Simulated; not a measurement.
# B_i (6-fold void) (+1) in a 54-atom cell of BP (F-43m), part 2 of 2

How does the lattice of BP (F-43m) respond to B_i (6-fold void) at charge +1, and which states lie at the filling edge? The model is a cell of 54 host atoms with 1 B put in.

Plane-wave PAW DFT, r2SCAN; relaxation and single points of a defect supercell at fixed charge in a uniform background.

So far: The starting structure; Relaxation, r2SCAN.

## (3) Single point

Level of this step: plane-wave PAW DFT, r2SCAN; single point of a charged defect supercell on the structure relaxed with r2SCAN.

This run also reports how far each state near the gap is spread.

qp1.point/input.yaml

```yaml
crystal:
  checkpoint: "../qp1.relax.run"
  host: checkpoint
total_charge: 1
basis:
  ecutwfc: 500
  xc_grid: 2
hamiltonian:
  xc: r2scan
kpoints:
  mp_grid: { grid: [2, 2, 2], shift: [0.5, 0.5, 0.5] }
scf:
  occupations: { method: fixed }
  max_iter: 100
output:
  forces: true
  eigenvalues: true
  charged_corrections:
    epsilon: 9.31
    static_epsilon: 9.42
    defect_position: [0.791667, 0.125, 0.291667]
  eigenstates: { localisation: true }
  populations: true
  band_densities: [{ bands: [v1, v1] }, { bands: [c1, c1] }]
  write_density: true
  write_potential: true
  volumetric_format: npy
checkpoint:
  read: "../qp1.relax.run"
  write: "../qp1.point.run"
  compress: false
  write_wavefunctions: false
  write_every: 100000
```

The run is started by

```bash
$ dft run input.yaml --threads 4 --pin off --max-ram 7536MiB --backend cpu --events-out ev --progress --plain --runs-dir out
```

Numbers of over 12 decimals in the logs are rounded to 6 here.

Output:

```text
[...]
crystal.checkpoint: the structure is that of <dir>, a `relax` run, at its step 6: its result, under r2scan at a charge of 1 e; 55 atoms read, 0 with a starting moment; crystal.structure_sha256 for this input is
[...]
Crystal: 55 atoms, lattice volume = 630.197 Å³
Basis set: ecut = 500 eV, 16049 PW (Γ), exchange–correlation on 144×144×144 points (8 copies of the dense FFT grid, shifted against one another)
Bands: 164, of which v1, the nominal top of the filled ones, is band 109 counted from 1 (108 counted from 0)
Symmetry: 1 space group operations
[...]
k-points: 4 of 8 (time reversal used)
[...]
SCF iter   1: F=—  HF=-24911.008825 eV  |F-HF|=—  |Δ(HF+E_count)|=         —  Δρ=1.06e-6  dr2=5.42e-9  dr2_τ=1.03e-10  ethr=7.90e-12  ⟨swp⟩=3.0  Hψ=1528  notcnv=0
[...]
SCF iter   2: F=-24911.008825 eV  HF=-24911.008825 eV  |F-HF|=1.63e-9  |Δ(HF+E_count)|=   2.59e-9  Δρ=6.70e-7  dr2=2.22e-9  dr2_τ=4.07e-11  ethr=2.49e-12  ⟨swp⟩=8.0  Hψ=2893  notcnv=0
SCF 1 converged in 2 iterations: F = -24911.008825 eV  dr2 = 2.22e-9
[...]
SCF converged after 2 iterations
Free energy (F): -24911.008825 eV
[...]
Internal energy: -24911.008825 eV  (E = F + TS)
E sigma→0 (E₀):  -24911.008825 eV
Fermi energy:    9.909429 eV
[...]
--- Forces (eV/Å), atoms counted from 1 ---
  atom   1  B     -0.00218916    -0.00183501     0.00932267
  atom   2  P      0.00988836    -0.00474921     0.00313038
  atom   3  B     -0.00028808     0.00801951    -0.01206299
  [... 16 atoms left out ...]
  atom  20  P      0.01195676     0.00788254     0.00191613
  [... 1 atom left out ...]
  atom  22  P      0.00799699    -0.00147170    -0.00668908
  [... 15 atoms left out ...]
  atom  38  P     -0.00162986    -0.00283963     0.00935409
  atom  39  B      0.00404111     0.00500267     0.00610145
  [... 1 atom left out ...]
  atom  41  B     -0.00111182     0.00231700     0.00068407
  atom  42  P      0.00390002    -0.00223686    -0.00330198
  [... 2 atoms left out ...]
  atom  45  B      0.00102530    -0.00309911    -0.00730523
  [... 4 atoms left out ...]
  atom  50  P     -0.00190056     0.00165364    -0.00352665
  [... 4 atoms left out ...]
  atom  55  B     -0.00797345    -0.00969780     0.01118625
  max |Σ_I F_I| component: 2.06e-3 eV/Å
--- Charged-cell corrections in eV (Makov–Payne, q = +1.000 e, ε = 9.310 of the electrons, 9.420 with the ions) ---
[...]
E_corr1          = +0.260527  (monopole, q²α_M/2εL)
  F Makov-Payne    = n/a  (the rows are of the electrons' constant alone; dft place-levels tells what screens the charge)
[...]
--- Band table (eV) ---
[...]
[... further k-points left out ...]
--- Löwdin populations: 55 sites ---
  site symbol       q [e]
     0      B      3.7026
     1      P      4.2341
     2      B      3.5398
  [... 16 atoms left out ...]
    19      P      4.0766
  [... 1 atom left out ...]
    21      P      4.2169
  [... 15 atoms left out ...]
    37      P      4.0789
    38      B      3.5402
  [... 1 atom left out ...]
    40      B      3.6880
    41      P      4.2131
  [... 2 atoms left out ...]
    44      B      3.5392
  [... 4 atoms left out ...]
    49      P      4.0766
  [... 4 atoms left out ...]
    54      B      3.4311
  spilling = 0.008972 (of n_electrons = 218.000000)
--- Band densities, each state counted as filled ---
  window                                       electrons  max residual (eV)  cut levels
  bands: [v1, v1]                               2.000000             3.5e-9           0
  bands: [c1, c1]                               2.000000             1.2e-5           0
```

Wall time 29 s (4 threads of Arm Neoverse V1, shared host); peak memory 2.6 GiB.

From eigenstates.tsv, first k-point; energies on the run's zero. The participation number counts the atoms that a state is spread over, of 55; bands count from 0.

```
spin  band  energy (eV)  occupation  participation  largest share on  share
both   103        8.090        2.00           53.7               P10   0.02
both   104        8.156        2.00           51.4               B25   0.03
both   105        8.340        2.00           53.1               B31   0.02
both   106        8.981        2.00           42.2               B55   0.09
both   107        9.133        2.00           53.2               B31   0.02
both   108        9.281        2.00           13.3               B55   0.25
both   109       10.356        0.00           19.6               B55   0.15
both   110       10.957        0.00           37.8               P20   0.06
both   111       10.962        0.00           43.0               P38   0.07
both   112       11.348        0.00           51.6               B33   0.03
both   113       11.455        0.00           48.3               P20   0.03
```

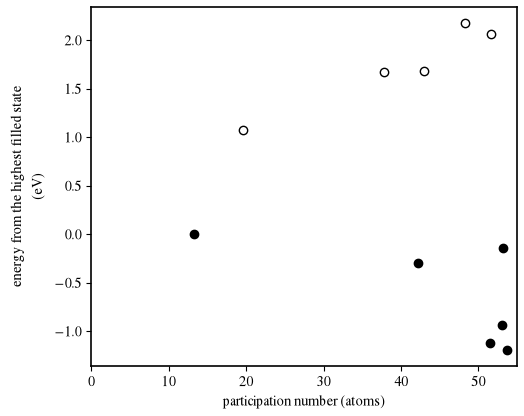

States next to the filling edge at the first k-point: energy against spread. Filled marks are occupied, open marks empty.

Under r2SCAN at the first k-point of a 2×2×2 shifted mesh, the highest filled state is spread over 13 of 55 atoms, and the lowest empty one, 1.08 eV above it, is spread over 20 of 55 atoms.

Valence electrons by atom (Löwdin), nearest atoms first, with the excess over far atoms of the same element, which can also hold differences between inequivalent host sites (the log counts sites from 0):

```csv
atom,distance from the centre (Å),electrons,excess
B55,0.05,3.431,-0.247
B45,1.86,3.539,-0.139
B3,1.87,3.540,-0.138
B39,1.87,3.540,-0.138
P20,1.93,4.077,-0.148
P38,1.93,4.079,-0.146
P50,1.94,4.077,-0.148
P42,2.97,4.213,-0.012
```

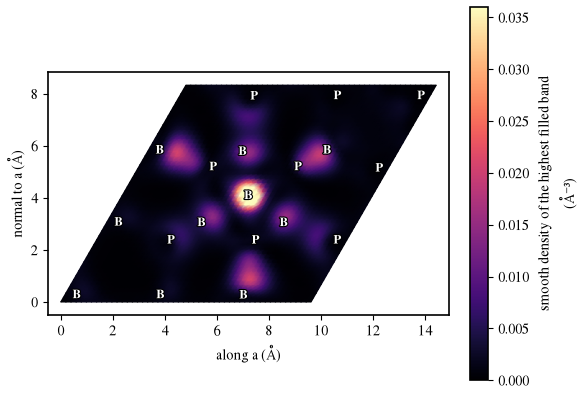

Smooth density of the highest filled band in the ab plane at fractional z = 0.292, through the centre, with atoms of P and B within 0.45 Å of it.

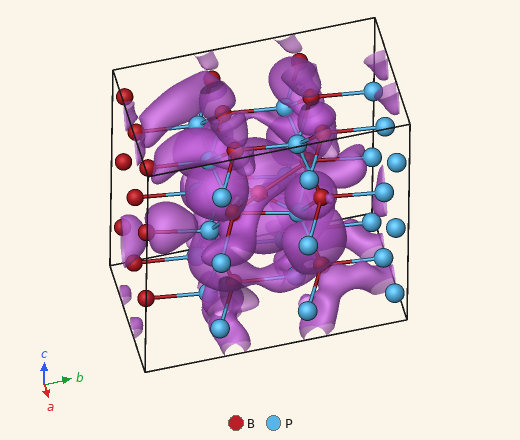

Surface of smooth density of the highest filled band = 0.0045 Å⁻³, which holds about 70 % of the integral of its size. Bonds to atoms that aren't drawn are left out.

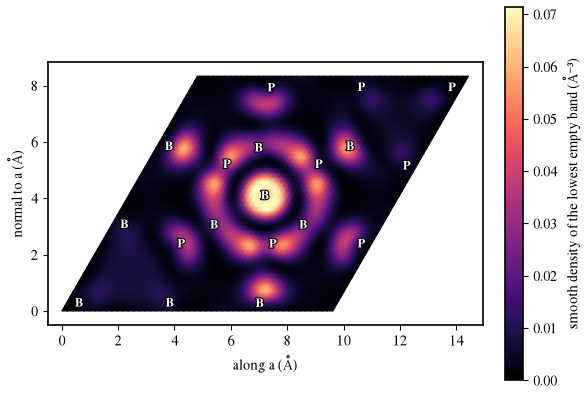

Smooth density of the lowest empty band in the ab plane at fractional z = 0.292, through the centre, with atoms of P and B within 0.45 Å of it.

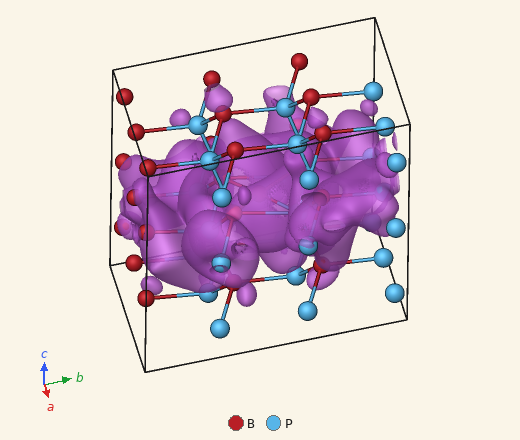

Surface of smooth density of the lowest empty band = 0.0039 Å⁻³, which holds about 70 % of the integral of its size. Bonds to atoms that aren't drawn are left out.

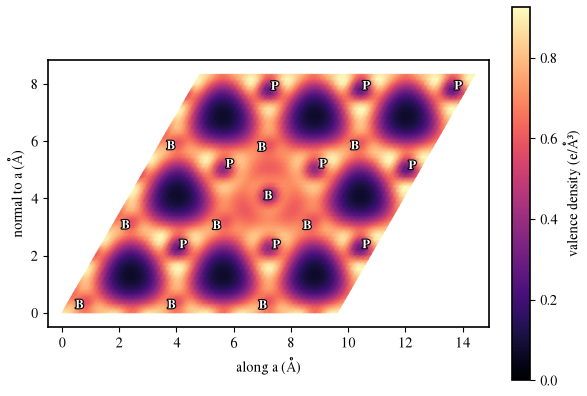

Valence density in the ab plane at fractional z = 0.292, through the centre, with atoms of P and B within 0.45 Å of it. It is the smooth field of the valence electrons, not physical close to the nuclei.

From the caveats of place-levels on the r2SCAN run of this state at a 2×2×2 shifted mesh, each cut to its opening words:

- charge +1: it parts from the run at its places by a charge that spreads by about 1.9 Å along one vector (1.4 Å or more is wide), by the spins about the atoms, where the [...]
- charge +1: its alignment with the host at atomic sites is doubtful: the mean over the far sites moves by -0.1043 eV from their farther parts to their nearer, more than [...]

## (4) Outcome

```yaml
charge: +1
total_moment: none, the run has no spin polarisation
energy_gained_in_the_first_finished_relaxation_of_this_state_as_set_up: 1.99 eV, from the start as set up
largest_displacement_from_the_places_given_at_the_start: 0.11 Å
neighbours_of_b55: B 1.86, B 1.86, B 1.86, P 1.94, P 1.94, P 1.94 Å
highest_filled_state_at_the_first_k_point: spread over 13 of 55 atoms
lowest_empty_state_at_the_first_k_point: 1.08 eV above it, spread over 20 of 55 atoms
```

**Reading.** At charge +1 the cell relaxes by 1.99 eV from its start (a figure that depends in part on that start) in its first finished relaxation; after the last one (r2SCAN) atoms stand up to 0.11 Å from the places given at the start; at the first k-point the highest filled state is spread over 13 of 55 atoms and the lowest empty one lies 1.08 eV above it. place-levels (r2SCAN) holds charge +1 at 0 μB (lowest) and 2 μB (0.42 eV over the lowest), and puts (+2/+1) at -0.28 eV (no change of the lowest state) and (+1/0) at 1.01 eV above the valence top, with a gap of 1.41 eV. The energy fell by 1.991 eV from the randomly displaced start; against the sites as typed, P38 ends farthest off, by 0.11 Å, once the mean shift is taken out. Against a neutral run at the same places, place-levels reads the difference in charge as wide (1.94 Å where it is widest against the cell, wide from 1.36 Å); the carrier so read can be that of either run. What this leaves open: r2SCAN makes the gap too small and tends to spread out bound carriers.

[Logs are printed without paths, hosts, clocks, repeated set-up lines and the standing remarks that a program may print on its own settings, such as how far it seeks lower states.]

[Hosts, paths, dates, database ids (printed as entryN), source tags and the programs' standing remarks are cut or masked in the printed files.]

[A defect's name tells the site on which it was built; relaxed atoms can leave that site.]

[For some hosts the program warned that the k-mesh of the response run may be too coarse for force constants and the static dielectric constant; such warnings are not shown here.]
